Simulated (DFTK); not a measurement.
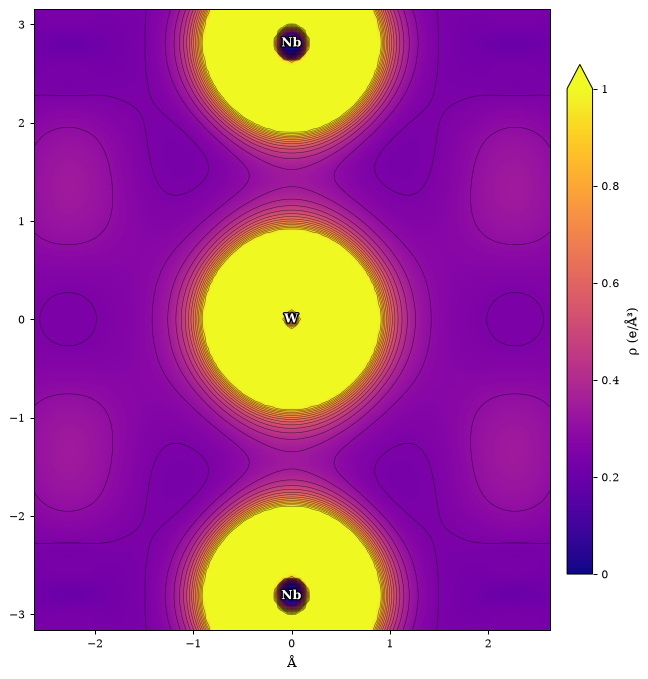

The picture shows: NbW. Valence pseudo-density on the (101) plane of the conventional cell.

Space group Cmmm; a structure from a database of computed crystals, not necessarily the ambient phase.

The calculation used DFTK 0.8.2, Kohn-Sham DFT of a periodic cell, PBE, dojo.nc.sr.PBE.v0_4_1.standard.upf.

Q: What does the map show?

A:
- The section cuts through W and Nb sites.
- Nb–W (2.81 Å): ρ is about 0.34 e/Å³ halfway.
- Between the atoms the lowest density in this plane is 0.2 e/Å³.

The PBE single point behind this (2 atoms in its input) needed 9.1 min of wall time on one thread of Intel Xeon Platinum 8259CL (Skylake/Cascade Lake). Command: `julia --threads=1 run.jl`. The host was shared, so the time is rough.
